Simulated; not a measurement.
**BN: a changed input and its effect**

System: BN (P1, 8 atoms in the cell).
Method of the first run: DFT, LDA, plane waves, PAW, PAW set soft_1, no spin polarisation.

The structure derives from a Materials Project entry. Text and figures count atoms from 1; the logs count them from 0 in places.

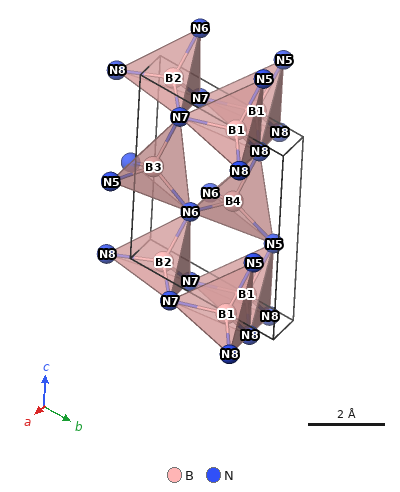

Figure 1. The input geometry (polyhedral view of the cell of the calculation, seen slightly off an axis; polyhedra are completed across the faces of the cell; atoms are numbered from 1 in the order of the input). An atom can appear more than once, as a periodic image.

### Input file, the first run
```yaml
crystal:
  lattice:
    - [-2.5227876979, 0.0, 0.0]
    - [0.0, 4.3695964694, 0.0]
    - [1.2613938489, -2.1847982347, -4.1744869158]
  atoms:
    - { symbol: B, position: [0.0057931098, 0.6712937196, -0.003221383] }
    - { symbol: B, position: [0.5093020257, 0.1623271466, 0.0037964488] }
    - { symbol: B, position: [0.7493545011, 0.0894309267, 0.5135166048] }
    - { symbol: B, position: [0.2361254293, 0.5775232729, 0.487058461] }
    - { symbol: "N", position: [0.1801750664, 0.8606476531, 0.3762056089] }
    - { symbol: "N", position: [0.6786819246, 0.3473981473, 0.3732193253] }
    - { symbol: "N", position: [0.9517007985, 0.2768129962, 0.887546121] }
    - { symbol: "N", position: [0.4388671446, 0.7645661376, 0.8618788132] }
basis:
  ecutwfc: 520.0
kpoints:
  mp_grid: { grid: [10, 10, 10] }
hamiltonian:
  xc: lda
  pseudopotentials: { kind: paw, paw: { folder: soft_1 } }
scf:
  occupations: { method: gaussian, width: 0.05 }
  mixing: { algorithm: msr1, beta: 0.9, ndim: 2 }
  convergence: { dr2_threshold: 1.0e-09 }
output:
  forces: true
  eigenvalues: true
  stress: true
accuracy: medium
```

Launched with:
```bash
dft run input.yaml --threads 2 --pin off --max-ram 4096MiB --backend cpu --events-out ev --progress --plain --runs-dir out
```

Hardware: 2 threads of Arm Neoverse N1, 98 GiB of memory available, shared host.

### Output, shortened to warnings, some set-up lines, iterations and results (the first run)
```
Warning: [file] the record states the generating functional pbe (its physics header spells it `PBE`), which answers neither for hamiltonian.xc's functional nor for the lda family's — results may be inconsistent (PPs are generated against a specific XC)
Warning: [file] the record states the generating functional pbe (its physics header spells it `PBE`), which answers neither for hamiltonian.xc's functional nor for the lda family's — results may be inconsistent (PPs are generated against a specific XC)
Warning: output.stress: scf.convergence.dr2_threshold = 1e-9 eV is looser than the 8e-10 eV advised for a printed stress (1e-10 eV for each atom of the cell: 8). What an SCF threshold leaves in a stress goes as its square root, and in the free energy as the threshold itself, and one threshold admits the most on a small cell: of the crystals measured, under no hybrid functional and no lock of the …
Basis set: ecut = 520 eV, 1255 PW (Γ)
Symmetry: 1 space group operations
k-points: 504 of 1000 (time reversal used)
Initial density: superposition of atomic densities (chi_scale 0.1, normalization cell, long waves kept (reshape's long-wave potential 0.00 eV rms))
[...]
SCF iter   1: F=—  HF=-2108.730375 eV  |F-HF|=—  |Δ(HF+E_count)|=         —  Δρ=1.49e-1  dr2=8.22e0  ethr=3.10e-3  ⟨swp⟩=5.9  Hψ=56815  notcnv=0  defer=6
SCF iter   2: F=—  HF=-2106.368192 eV  |F-HF|=—  |Δ(HF+E_count)|=    2.36e0  Δρ=8.71e-2  dr2=2.28e0  ethr=3.10e-3  ⟨swp⟩=3.1  Hψ=29334  notcnv=0  defer=1483
SCF iter   3: F=—  HF=-2105.659636 eV  |F-HF|=—  |Δ(HF+E_count)|=   7.09e-1  Δρ=1.88e-2  dr2=1.51e-1  ethr=3.10e-3  ⟨swp⟩=2.3  Hψ=22168  notcnv=0  defer=999
SCF iter   4: F=—  HF=-2105.611022 eV  |F-HF|=—  |Δ(HF+E_count)|=   4.86e-2  Δρ=4.97e-3  dr2=9.52e-3  ethr=4.72e-4  ⟨swp⟩=2.7  Hψ=23158  notcnv=0  defer=1159
SCF iter   5: F=—  HF=-2105.609783 eV  |F-HF|=—  |Δ(HF+E_count)|=   1.24e-3  Δρ=2.36e-3  dr2=2.28e-3  ethr=2.98e-5  ⟨swp⟩=2.0  Hψ=17490  notcnv=0  defer=1159
[... 5 lines ...]
SCF iter  11: F=—  HF=-2105.609150 eV  |F-HF|=—  |Δ(HF+E_count)|=   2.31e-8  Δρ=6.58e-6  dr2=1.60e-8  ethr=4.00e-10  ⟨swp⟩=2.0  Hψ=17465  notcnv=0  defer=1159
SCF iter  12: F=—  HF=-2105.609150 eV  |F-HF|=—  |Δ(HF+E_count)|=  7.94e-10  Δρ=3.01e-6  dr2=3.01e-9  ethr=4.99e-11  ⟨swp⟩=2.6  Hψ=16770  notcnv=0  defer=1159
SCF iter  13: F=—  HF=-2105.609150 eV  |F-HF|=—  |Δ(HF+E_count)|=  6.62e-10  Δρ=1.81e-6  dr2=1.24e-9  ethr=3.13e-12  ⟨swp⟩=11.9  Hψ=55384  notcnv=0
SCF iter  14: F=-2105.609150 eV  HF=-2105.609150 eV  |F-HF|=1.71e-10  |Δ(HF+E_count)|=  1.38e-10  Δρ=8.89e-7  dr2=2.75e-10  ethr=3.13e-12  ⟨swp⟩=4.2  Hψ=37434  notcnv=0
SCF 1 converged in 14 iterations: F = -2105.609150 eV  dr2 = 2.75e-10
SCF converged after 14 iterations
Free energy (F): -2105.609150 eV
Harris-Foulkes:  -2105.609150 eV  (|F-HF|=1.71e-10)
Internal energy: -2105.609150 eV  (E = F + TS)
E sigma→0 (E₀):  -2105.609150 eV
Fermi energy:    14.043352 eV
--- Per-component energies (eV) ---
  E_band       = 108.628304
  E_kinetic    = 738.937665
  E_local      = -632.565202  (includes V_loc(G=0)·N_el)
  E_nonlocal   = 177.046996
  E_hartree    = 193.033690
  E_xc         = -371.015322
  E_vxc        = -460.616968  (∫ρ·V_xc dr)
  E_paw        = -766.922069  (= ΣΔE_a)
  E_vpaw       = -100.241477  (= ΣTr[D̂ρ^β])
  E_aug_tail   = -0.000109  (compensation charges beyond the density's cutoff)
  E_ewald      = -1444.628313
  E_core_change = 0.503513  (= ΣΔE_core)
  E_smearing   = -0.000000  (= −TS)
  E_closure    = 0.000000  (closes the sum)
  Σ components = -2105.609150   (vs F -2105.609150, Δ=0.00e0)
--- Forces (eV/Å), atoms counted from 1 ---
  atom   1  B      0.16598513    -0.42689713    -0.19962195
  atom   2  B      0.17061718     0.41813656     0.25489043
  atom   3  B     -0.17217418     0.05663493     0.86602619
  atom   4  B     -0.16428582    -0.03696002    -0.85372137
  atom   5  N     -0.22772650    -0.53000599     0.08893978
  atom   6  N     -0.23757756     0.50779524    -0.16407593
  atom   7  N      0.23222409     0.03048286     1.08711783
  atom   8  N      0.23293809    -0.01918669    -1.07955649
  max |Σ_I F_I| component: 1.51e-6 eV/Å
--- Stress (GPa, compression-positive) ---
        0.104044       0.665079      -0.009105
        0.665079       0.004286       0.018604
       -0.009105       0.018604       0.029883
  P = ⅓ Tr σ = 0.0461 GPa (0.461 kbar)
```

For the second run the input was changed thus:
```diff
-  mixing: { algorithm: msr1, beta: 0.9, ndim: 2 }
-  convergence: { dr2_threshold: 1.0e-09 }
-accuracy: medium
```

Predict how the results change.

The energy doesn't change within 0.01 meV per atom. The SCF takes 7 iterations against 14. On the same kind of shared host the second run took about 0.69 times as long.

### Output, shortened to warnings, some set-up lines, iterations and results (the second run)
```
Warning: [file] the record states the generating functional pbe (its physics header spells it `PBE`), which answers neither for hamiltonian.xc's functional nor for the lda family's — results may be inconsistent (PPs are generated against a specific XC)
Warning: [file] the record states the generating functional pbe (its physics header spells it `PBE`), which answers neither for hamiltonian.xc's functional nor for the lda family's — results may be inconsistent (PPs are generated against a specific XC)
Basis set: ecut = 520 eV, 1255 PW (Γ)
Symmetry: 1 space group operations
k-points: 504 of 1000 (time reversal used)
Initial density: superposition of atomic densities (chi_scale 0.1, normalization cell, long waves kept (reshape's long-wave potential 0.00 eV rms))
[...]
SCF iter   1: F=—  HF=-2108.730375 eV  |F-HF|=—  |Δ(HF+E_count)|=         —  Δρ=1.49e-1  dr2=8.22e0  ethr=3.10e-3  ⟨swp⟩=5.9  Hψ=56815  notcnv=0  defer=6
SCF iter   2: F=—  HF=-2105.947631 eV  |F-HF|=—  |Δ(HF+E_count)|=    2.78e0  Δρ=6.42e-2  dr2=1.05e0  ethr=3.10e-3  ⟨swp⟩=3.0  Hψ=29135  notcnv=0  defer=1472
SCF iter   3: F=—  HF=-2105.646398 eV  |F-HF|=—  |Δ(HF+E_count)|=   3.01e-1  Δρ=2.18e-2  dr2=1.31e-1  ethr=3.10e-3  ⟨swp⟩=2.0  Hψ=19246  notcnv=0  defer=1473
SCF iter   4: F=—  HF=-2105.609150 eV  |F-HF|=—  |Δ(HF+E_count)|=   3.72e-2  Δρ=2.70e-3  dr2=1.27e-3  ethr=4.10e-4  ⟨swp⟩=2.2  Hψ=19509  notcnv=0  defer=1473
SCF iter   5: F=—  HF=-2105.609175 eV  |F-HF|=—  |Δ(HF+E_count)|=   2.52e-5  Δρ=5.04e-4  dr2=9.19e-5  ethr=3.98e-6  ⟨swp⟩=2.5  Hψ=18751  notcnv=0  defer=969
SCF iter   6: F=—  HF=-2105.609153 eV  |F-HF|=—  |Δ(HF+E_count)|=   2.26e-5  Δρ=1.74e-4  dr2=1.06e-5  ethr=2.87e-7  ⟨swp⟩=2.0  Hψ=18342  notcnv=0  defer=969
SCF iter   7: F=-2105.609150 eV  HF=-2105.609150 eV  |F-HF|=2.64e-8  |Δ(HF+E_count)|=   2.51e-6  Δρ=2.81e-5  dr2=9.65e-8  ethr=3.13e-10  ⟨swp⟩=10.7  Hψ=68738  notcnv=0
SCF 1 converged in 7 iterations: F = -2105.609150 eV  dr2 = 9.65e-8
SCF converged after 7 iterations
Free energy (F): -2105.609150 eV
Harris-Foulkes:  -2105.609150 eV  (|F-HF|=2.64e-8)
Internal energy: -2105.609150 eV  (E = F + TS)
E sigma→0 (E₀):  -2105.609150 eV
Fermi energy:    14.043307 eV
--- Per-component energies (eV) ---
  E_band       = 108.626970
  E_kinetic    = 738.938558
  E_local      = -632.568272  (includes V_loc(G=0)·N_el)
  E_nonlocal   = 177.048035
  E_hartree    = 193.035313
  E_xc         = -371.015325
  E_vxc        = -460.616969  (∫ρ·V_xc dr)
  E_paw        = -766.922551  (= ΣΔE_a)
  E_vpaw       = -100.241736  (= ΣTr[D̂ρ^β])
  E_aug_tail   = -0.000109  (compensation charges beyond the density's cutoff)
  E_ewald      = -1444.628313
  E_core_change = 0.503513  (= ΣΔE_core)
  E_smearing   = -0.000000  (= −TS)
  E_closure    = 0.000000  (closes the sum)
  Σ components = -2105.609150   (vs F -2105.609150, Δ=0.00e0)
--- Forces (eV/Å), atoms counted from 1 ---
  atom   1  B      0.16599494    -0.42685935    -0.19971616
  atom   2  B      0.17062728     0.41810021     0.25484215
  atom   3  B     -0.17218065     0.05658738     0.86613143
  atom   4  B     -0.16429318    -0.03690699    -0.85368747
  atom   5  N     -0.22772341    -0.52999078     0.08900755
  atom   6  N     -0.23757515     0.50777661    -0.16392965
  atom   7  N      0.23221786     0.03037195     1.08700230
  atom   8  N      0.23293157    -0.01907902    -1.07963804
  max |Σ_I F_I| component: 1.21e-5 eV/Å
--- Stress (GPa, compression-positive) ---
        0.103968       0.665011      -0.009081
        0.665011       0.004227       0.018623
       -0.009081       0.018623       0.029448
  P = ⅓ Tr σ = 0.0459 GPa (0.459 kbar)
```

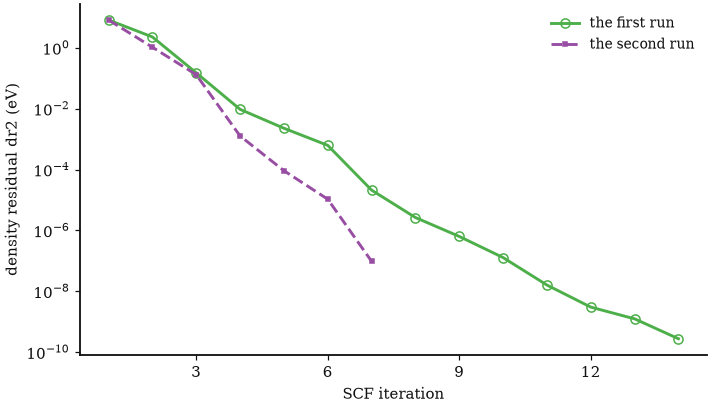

Figure 2. Convergence of the two runs: density residual dr2 against the SCF iteration. The first run takes 14 iterations in all, and the second run takes 7.

### The two runs side by side

```csv
quantity,the first run,the second run
outcome,converged,converged
free energy per atom (eV),−263.2011,−263.2011
gap on the mesh (eV),5.00,5.00
pressure (GPa),0.05,0.05
largest force (eV/Å),1.112,1.112
SCF iterations,14,7
irreducible k-points,504,504
plane waves at Γ,1255,1255
wall time (shared host),1.7 min,69 s
```

For the first run: Warnings: the PAW datasets were made with another functional; the SCF threshold is looser than advised for the printed stress. For the second run: Warnings: the PAW datasets were made with another functional.
